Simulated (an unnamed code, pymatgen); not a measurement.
# ThGa2: a ladder of relaxations against experiment, part 2 of 2

The experiment: a structure determination of ThGa2 (Journal of the Less-Common Metals 104 15 1984; from the Crystallography Open Database) gives coordinates of symmetry I4_1/amd and, in the standard setting, a = 4.2470 Å, c = 14.7010 Å; the temperature isn't stated. Of 1 other database entry left by a screen for date, conditions and known doubts (one for each paper, copies merged, outliers from papers on other subjects dropped), 1 agrees within 0.3 % on the edges; its volume differs by -0.7 %. The database also has entries of this formula in P6/mmm, which weren't examined. The calculations give a static lattice, without the thermal and zero-point expansion that the measured cell holds, so a cell somewhat smaller than measured can be the better one. How near does each level of theory come, and at what cost?

Plane-wave DFT relaxations.

So far, conv a (Å): step 2 (PBEsol, the base run) 4.21; step 3 (r2SCAN, cutoff 500 eV) 4.26.

### Step 5. r2SCAN-D4

Level of this step: DFT, r2SCAN-D4, plane waves, PAW default files, scalar-relativistic, no spin, cell and ions relaxed at zero pressure, no thermal or zero-point expansion (unnamed code).

Semilocal functionals miss long-range dispersion, so an attractive term is added, which should shrink the cell. D4 scales its coefficients with the atomic charges, which D3 doesn't. The cutoff is 500 eV.

File input.yaml:

```yaml
crystal:
  lattice:
    - [-2.1235, 2.1235, 7.3505]
    - [2.1235, -2.1235, 7.3505]
    - [2.1235, 2.1235, -7.3505]
  atoms:
    - { symbol: Th, position: [0.0, 0.0, 0.0] }
    - { symbol: Th, position: [0.75, 0.25, 0.5] }
    - { symbol: Ga, position: [0.4166, 0.4166, 0.0] }
    - { symbol: Ga, position: [0.1666, 0.6666, 0.5] }
    - { symbol: Ga, position: [0.3334, 0.8334, 0.5] }
    - { symbol: Ga, position: [0.5834, 0.5834, 0.0] }
kpoints:
  mp_grid: { grid: [11, 11, 11] }
scf:
  occupations: { method: fermi_dirac, width: 0.05 }
hamiltonian:
  xc: r2scan
  pseudopotentials: { kind: paw }
  dispersion: d4
relax:
  f_tol: 0.01
  max_steps: 60
  cell: { stress_tol: 0.02 }
output:
  forces: true
  stress: true
```

Started as:

```
> dft run input.yaml --threads 2 --pin off --max-ram 4096MiB --backend cpu --events-out ev --progress --plain --runs-dir out
```

Numbers of over 12 decimals in the logs are rounded to 6 here.

The program printed:

```text
[...]
Crystal: 6 atoms, lattice volume = 132.581 Å³
Basis set: ecut = 500 eV, 3371 PW (Γ), FFT grids on a1+a3, a2+a3, a3, exchange–correlation on 128×128×240 points (64 copies of the dense FFT grid, shifted against one another)
Bands: 46, of which v1, the nominal top of the filled ones, is band 38 counted from 1 (37 counted from 0)
Symmetry: 16 space group operations
[...]
cell:  # Å, volume = 131.6446 Å³
    - [-2.124006, 2.124006, 7.295107]
    - [2.124006, -2.124006, 7.295107]
    - [2.124006, 2.124006, -7.295107]
  atoms:
    - { symbol: Th, position: [0, 0, 0] }
    - { symbol: Th, position: [0.75, 0.250000, 0.5] }
    - { symbol: Ga, position: [0.416668, 0.416668, 0] }
    - { symbol: Ga, position: [0.166668, 0.666668, 0.5] }
    - { symbol: Ga, position: [0.333332, 0.833332, 0.5] }
    - { symbol: Ga, position: [0.583332, 0.583332, 0] }
[key lines of the parts left out:]
SCF converged after 7 iterations
Free energy (F): -41655.648581 eV
Fermi energy:    13.427471 eV
P = ⅓ Tr σ = -0.0042 GPa (-0.042 kbar)
```

The job ended after 7.8 min (2 threads of Arm Neoverse N1, shared host; peak memory 1.1 GiB; 16 min of CPU time).

Conventional cell: a = 4.2480 Å (+0.02 %), c = 14.5902 Å (-0.75 %); volume 21.941 Å³ an atom.

r2SCAN-D4: volume error -0.7 %, against +0.4 % for r2SCAN; the edges move by 0.39 % at most.

### Step 6. r2SCAN+rVV10

Semilocal functionals miss long-range dispersion, so an attractive term is added, which should shrink the cell. rVV10 is a nonlocal functional of the density, not a sum over atom pairs. The cutoff is 500 eV.

Changes to input.yaml since step 5:

```diff
@@ -19,3 +19,3 @@
   pseudopotentials: { kind: paw }
-  dispersion: d4
+  dispersion: rvv10
 relax:
```

The program printed:

```text
[...]
Crystal: 6 atoms, lattice volume = 132.581 Å³
Basis set: ecut = 500 eV, 3371 PW (Γ), FFT grids on a1+a3, a2+a3, a3, exchange–correlation on 144×144×288 points (64 copies of the dense FFT grid, shifted against one another)
Bands: 46, of which v1, the nominal top of the filled ones, is band 38 counted from 1 (37 counted from 0)
Symmetry: 16 space group operations
[...]
cell:  # Å, volume = 131.6468 Å³
    - [-2.123847, 2.123847, 7.296325]
    - [2.123847, -2.123847, 7.296325]
    - [2.123847, 2.123847, -7.296325]
  atoms:
    - { symbol: Th, position: [0, 0, 0] }
    - { symbol: Th, position: [0.75, 0.25, 0.5] }
    - { symbol: Ga, position: [0.416671, 0.416671, 0] }
    - { symbol: Ga, position: [0.166671, 0.666671, 0.5] }
    - { symbol: Ga, position: [0.333329, 0.833329, 0.5] }
    - { symbol: Ga, position: [0.583329, 0.583329, 0] }
[key lines of the parts left out:]
SCF converged after 7 iterations
Free energy (F): -41643.123263 eV
Fermi energy:    13.403416 eV
P = ⅓ Tr σ = -0.0033 GPa (-0.033 kbar)
```

The job ended after 7.6 min (2 threads; peak memory 1.3 GiB; 15 min of CPU time).

Conventional cell: a = 4.2477 Å (+0.02 %), c = 14.5927 Å (-0.74 %); volume 21.941 Å³ an atom.

r2SCAN+rVV10: volume error -0.7 %, against +0.4 % for r2SCAN; the edges move by 0.39 % at most.

### Step 7. All runs together

| run | Δa (%) | Δc (%) | c/a | ΔV (%) | largest atom shift from the start (Å) | wall time |
| --- | --- | --- | --- | --- | --- | --- |
| PBEsol | -0.79 | -0.84 | 3.4596 | -2.4 | 0.003 | 3.8 min |
| r2SCAN | +0.41 | -0.46 | 3.4315 | +0.4 | 0.001 | 8 min |
| r2SCAN-D4 | +0.02 | -0.75 | 3.4346 | -0.7 | 0.001 | 7.8 min |
| r2SCAN+rVV10 | +0.02 | -0.74 | 3.4354 | -0.7 | 0.001 | 7.6 min |

The measured c/a is 3.4615. Shifts are changes of fractional coordinates times the final cell. The unnamed code times are on 2 threads of Arm Neoverse N1, shared host.

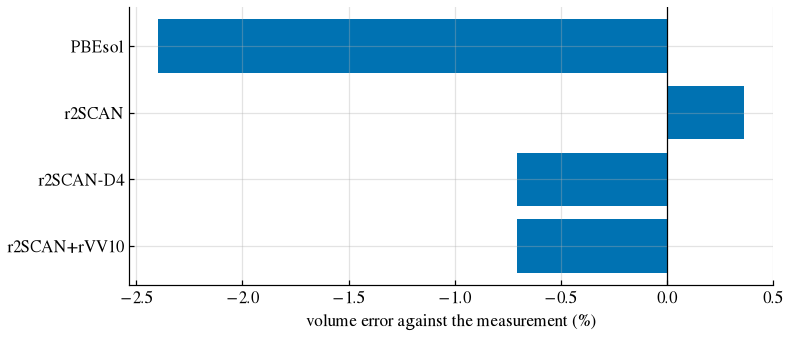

Volume error of each run; bars to the left are cells smaller than measured.

### Step 8. Summary of results

```
measured volume                            : 22.097 Å³ an atom
range over the levels shown, base settings : -2.4 to +0.4 %
a, r2SCAN                                  : 4.2645 Å (measured 4.2470 Å)
c, r2SCAN                                  : 14.6338 Å (measured 14.7010 Å)
```

In words: Among the levels shown here at base settings, nearest the measured volume is r2SCAN (+0.4 %) and furthest PBEsol (-2.4 %). Thermal and zero-point motion add to the measured volume, from a few tenths of a percent in stiff or open networks to a few percent in soft salts, soft metals and crystals of the lightest elements, and a static lattice lacks it, so the fair target lies somewhat below the measured value, by an amount that wasn't calculated. The other entries differ from the reference by up to 0.7 % in volume. The order among levels that lie close together is therefore not settled, and convergence was looked at for the base level at most. Dispersion changes the volume by -1.1 points in r2SCAN-D4 and -1.1 points in r2SCAN+rVV10. Pairwise terms ignore metallic screening; in a metal they tend to overbind, and a gain from them may be a cancelling of errors. No denser mesh or higher cutoff was run at the base level, so convergence in that isn't shown. No run shown here has spin-orbit coupling, which can matter for elements this heavy. Among the unnamed-code levels shown, wall times run from 3.8 min (PBEsol) to 8 min (r2SCAN); they depend on the number of relaxation steps and on a shared host as well as on the functional. The series held 1 more run that this account leaves out. A further level at base settings is among them, so «nearest», «furthest» and the ranges hold for the levels shown alone.

[Logs are printed without paths, hosts, clocks, repeated set-up lines and the standing remarks that a program may print on its own settings, such as how far it seeks lower states.]

[Hosts, paths, dates, database ids (printed as entryN), source tags and the programs' standing remarks are cut or masked in the printed files.]

[Quantum ESPRESSO's closing line is left out.]
